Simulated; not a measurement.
# [AlCl4]-: reading failed and doubtful runs

Aim: try 2 inputs for [AlCl4]- as typed, read how each ends, and find what has to change.

Computed with an electronic-structure code, Gaussian basis. Level: the settings change from run to run.

**1. The geometry**

An earlier r2SCAN-D4/def2-SVPD relaxation fixed the geometry.

5 atoms, charge -1, spin multiplicity 1.

Atoms are counted from 1 here; the program's logs count them from 0.

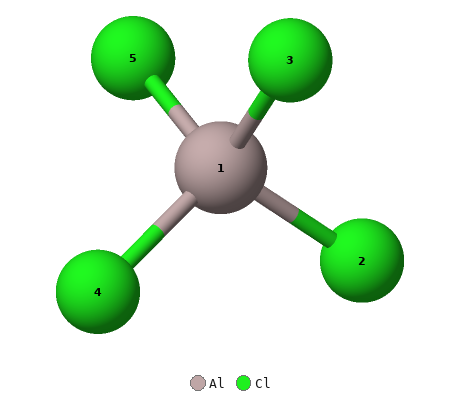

The geometry (aluminium light grey, chlorine green); atoms are numbered from 1 in the order of the file.

**2. Input 1**

Input file in.yaml:

```yaml
crystal:
  periodic: [false, false, false]
  atoms:
    - {symbol: Al, position_ang: [0.051418, 0.046048, -0.125334]}
    - {symbol: Cl, position_ang: [0.009367, 0.055310, 2.128353]}
    - {symbol: Cl, position_ang: [2.060852, 0.071940, -0.711325]}
    - {symbol: Cl, position_ang: [-1.042369, 1.741102, -0.731712]}
    - {symbol: Cl, position_ang: [-1.100296, -1.825981, -0.715186]}
basis:
  gaussian: {orbitals: cc-pVTZ}
total_charge: -1
hamiltonian: {xc: {name: HF}}
correlation: {method: mp2, frozen_orbitals: {Al: 0}}
scf: {omitted_lower_state_checks: [starts]}
output: {forces: true}
```

Run with:

```console
$ dft run in.yaml --threads 4 --pin off --events-out ev --progress --plain --max-ram 3916MiB
```

The log of the run:

```text
Functional definition: HF
  name "HF"
  cite "Fock, Z. Phys. 61, 126 (1930) doi:10.1007/BF01340294"
  parent pbe
  exchange = exact_x
  correlation = 0
these checks for a lower state are left out or cut short: starts
Error: "frozen_orbitals" has no count for Cl
```

It took 0.05 s on 4 threads of Arm Neoverse N1, shared host.

**Diagnosis.** Refused before any calculation. Frozen orbitals are typed for one element alone, and the program wants a count for each. Its coordinates are also moved off the relaxed structure (shortest distance 2.09 Å, against 2.17 Å), and have to be restored too. To mend it, leave frozen_orbitals out, or give every element a count that its core really has.

**3. Input 2**

Input file in.yaml:

```yaml
crystal:
  periodic: [false, false, false]
  atoms:
    - {symbol: Al, position_ang: [-0.000029, 0.000034, 0.000090]}
    - {symbol: Cl, position_ang: [0.023746, -0.039472, 4.783953]}
    - {symbol: Cl, position_ang: [4.502438, 0.023529, -1.616846]}
    - {symbol: Cl, position_ang: [-2.271950, 3.913963, -1.551391]}
    - {symbol: Cl, position_ang: [-2.254227, -3.898054, -1.615805]}
basis:
  gaussian: {orbitals: "6-31G*"}
total_charge: -1
hamiltonian: {xc: {name: B2GP-PLYP}}
scf: {omitted_lower_state_checks: [starts]}
```

Same command.

The log of the run (excerpt; [...] marks lines left out):

```text
Functional definition: B2GP-PLYP
  name "B2GP-PLYP"
  cite "Karton, Tarnopolsky, Lamère, Schatz & Martin, J. Phys. Chem. A 112, 12868 (2008) doi:10.1021/jp801805p"
  cite "Becke, Phys. Rev. A 38, 3098 (1988) doi:10.1103/PhysRevA.38.3098"
  cite "Lee, Yang & Parr, Phys. Rev. B 37, 785 (1988) doi:10.1103/PhysRevB.37.785"
[...]
825 factors; integrals over basis functions are off by at most 4.0e-4 eV
[...]
mean field -56648.23724445 eV, -2081.7843211791 hartree, gradient 1.0e-10 eV, S^2 0.000000; 0 other end points of the search recorded, 0 dependent functions left out; unrestricted orbitals would lower it
25 core orbitals not correlated: weight in the atoms' cores, before any rotation towards them, 1.000 or more for the frozen orbitals, at most 0.000 for the correlated occupied ones
reference -56648.23747190 eV, -2081.7843295380 hartree; 16, 16 occupied and 54, 54 virtual orbitals, 825 factors
second order -29.76435082 eV of doubles, -0.00000000 eV of singles
Total energy: -56658.95263820 eV, -2082.1781046363 hartree
Checks for a lower state left out: starts
```

Wall time 34 s (4 threads of Arm Neoverse N1, shared host).

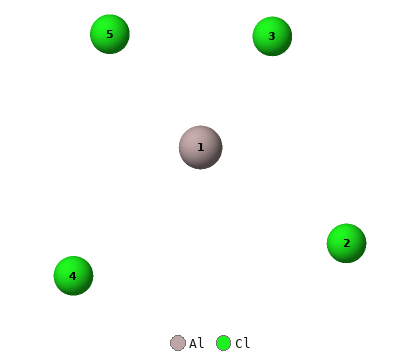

The geometry of this input.

**Diagnosis.** The run converged, but a converged run isn't a right one. The geometry is stretched to more than twice its size. The shortest distance is 4.78 Å (Al1–Cl3), against 2.17 Å in the relaxed molecule. Its energy is no property of the relaxed molecule. Fix: use the relaxed coordinates.

**4. How the tries ended**

```tsv
input	level	ended	cause	time
1	MP2/cc-pVTZ	refused	frozen orbitals are typed for one element alone, and the program wants a count for each	0.05 s
2	B2GP-PLYP/6-31G*	converged	the geometry is stretched to more than twice its size	34 s
```

In words: 1 refused, 1 converged. A refusal costs next to no computing time. The dangerous case is the input that converges on a wrong geometry, charge, spin, basis or grid: often only a look at the input shows it.
